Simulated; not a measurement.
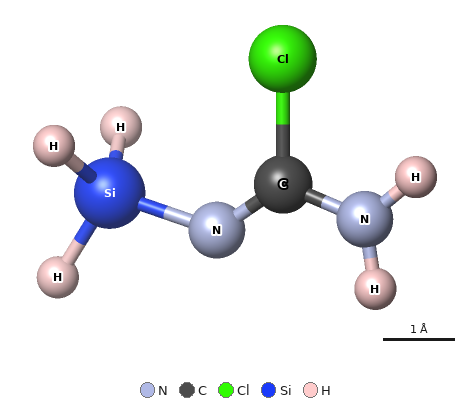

Figure 1. The structure as given in the input (ball-and-stick view, seen at a tilt). Bond lengths as drawn: C–Cl 1.80 Å, C–N 1.24 to 1.34 Å, H–N 1.00 Å, H–Si 1.48 to 1.49 Å and N–Si 1.72 Å.

## Single-point calculation, with input and output: CH5ClN2Si

- system: CH5ClN2Si
- method: RKS B2GP-PLYP/cc-pVDZ

The geometry comes from this level: PBE0-D4/def2-TZVP. Figures and captions count atoms from 1; the log counts them from 0 in places.

**Input file**
```yaml
crystal:
  periodic: [false, false, false]
  atoms:
    - {symbol: N, position_ang: [-1.128547, 1.620855, 0.823100]}
    - {symbol: C, position_ang: [-0.561604, 0.459005, 0.453440]}
    - {symbol: Cl, position_ang: [-1.355231, -0.900312, 1.320715]}
    - {symbol: N, position_ang: [0.373016, 0.318927, -0.355725]}
    - {symbol: Si, position_ang: [1.178366, -1.106467, -0.891544]}
    - {symbol: H, position_ang: [-0.799166, 2.463774, 0.387087]}
    - {symbol: H, position_ang: [-1.908482, 1.642206, 1.451047]}
    - {symbol: H, position_ang: [0.232858, -2.043095, -1.556979]}
    - {symbol: H, position_ang: [1.837617, -1.810785, 0.241265]}
    - {symbol: H, position_ang: [2.214274, -0.695107, -1.869405]}
basis:
  gaussian: {orbitals: cc-pVDZ}
hamiltonian: {xc: {name: B2GP-PLYP}}
scf: {lower_state_search: full}
output: {forces: true}
```

Command:
```bash
dft run in.yaml --threads 4 --pin off --events-out ev --progress --plain --max-ram 10444MiB
```

**Output**
```
Functional definition: B2GP-PLYP
  name "B2GP-PLYP"
  cite "Karton, Tarnopolsky, Lamère, Schatz & Martin, J. Phys. Chem. A 112, 12868 (2008) doi:10.1021/jp801805p"
  cite "Becke, Phys. Rev. A 38, 3098 (1988) doi:10.1103/PhysRevA.38.3098"
  cite "Lee, Yang & Parr, Phys. Rev. B 37, 785 (1988) doi:10.1103/PhysRevB.37.785"
  parameter a = 0.65
  parameter c = 0.36
  exchange = (1 - a)*b88_x + a*exact_x
  correlation = (1 - c)*lyp_c + c*(mp2_os + mp2_ss)
997 factors; integrals over basis functions are off by at most 1.2e-3 eV
mean field evaluation 1: about -24472.0598 eV, gradient 4.4e1 eV
mean field evaluation 2: about -24472.1813 eV, gradient 4.4e1 eV
mean field evaluation 4: about -24475.9916 eV, gradient 6.2e0 eV
mean field evaluation 8: about -24476.0852 eV, gradient 4.2e-1 eV
mean field evaluation 16: about -24476.0861 eV, gradient 2.2e-4 eV
mean field -24476.08612333 eV, -899.4795745452 hartree, gradient 7.7e-6 eV, S^2 0.000000; 0 other end points of the search recorded, 0 dependent functions left out
13 core orbitals not correlated: weight in the atoms' cores, before any rotation towards them, 1.000 or more for the frozen orbitals, at most 0.000 for the correlated occupied ones
reference -24476.08624966 eV, -899.4795791877 hartree; 15, 15 occupied and 75, 75 virtual orbitals, 997 factors
second order -22.16744361 eV of doubles, -0.00000000 eV of singles
the calculation of the forces begins
Total energy: -24484.06652936 eV, -899.7728490574 hartree
Atom 0 at    -1.128547     1.620855     0.823100 Å, force    -0.112828     0.257801     0.124002 eV/Å
Atom 1 at    -0.561604     0.459005     0.453440 Å, force    -0.300152    -0.024553     0.254259 eV/Å
Atom 2 at    -1.355231    -0.900312     1.320715 Å, force    -0.264421    -0.386213     0.281580 eV/Å
Atom 3 at     0.373016     0.318927    -0.355725 Å, force     0.389990     0.628022    -0.428449 eV/Å
Atom 4 at     1.178366    -1.106467    -0.891544 Å, force     0.336777    -0.608869    -0.216170 eV/Å
Atom 5 at    -0.799166     2.463774     0.387087 Å, force     0.083081     0.193282    -0.115633 eV/Å
Atom 6 at    -1.908482     1.642206     1.451047 Å, force    -0.190145     0.017352     0.142730 eV/Å
Atom 7 at     0.232858    -2.043095    -1.556979 Å, force    -0.022356    -0.046232    -0.031771 eV/Å
Atom 8 at     1.837617    -1.810785     0.241265 Å, force     0.035340    -0.040429     0.030673 eV/Å
Atom 9 at     2.214274    -0.695107    -1.869405 Å, force     0.044713     0.009840    -0.041220 eV/Å
Dipole moment:    -0.288022     0.506539     0.162063 e Å
```

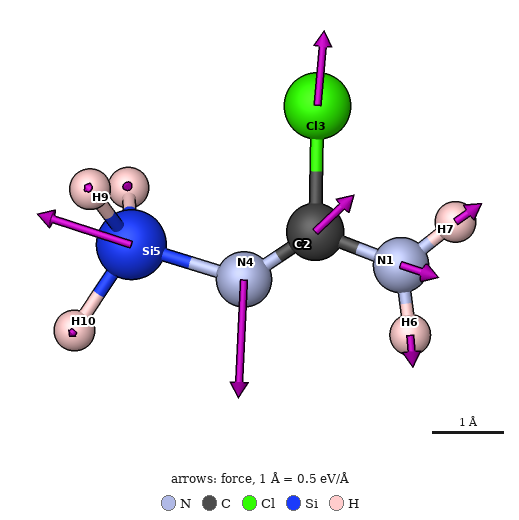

Figure 2. Forces on the atoms as pink arrows (ball-and-stick view, seen at a tilt; atoms are numbered from 1 in the order of the input). The largest act on N4 (0.85 eV/Å); Si5 (0.73 eV/Å); Cl3 (0.55 eV/Å); C2 (0.39 eV/Å), among others. The geometry is not a stationary point of this energy.

**Key numbers**

```tsv
quantity	value
outcome	converged
total energy	−24484.0665 eV
mean-field energy	−24476.0862 eV
SCF solution under orbital rotations	stable
largest force (length of the vector)	0.854 eV/Å
dipole moment	2.91 D
hardware	4 threads of AMD EPYC, 23 GiB of memory available, shared host
wall time	3.1 s (CPU time 11 s)
peak memory	0.27 GiB
```
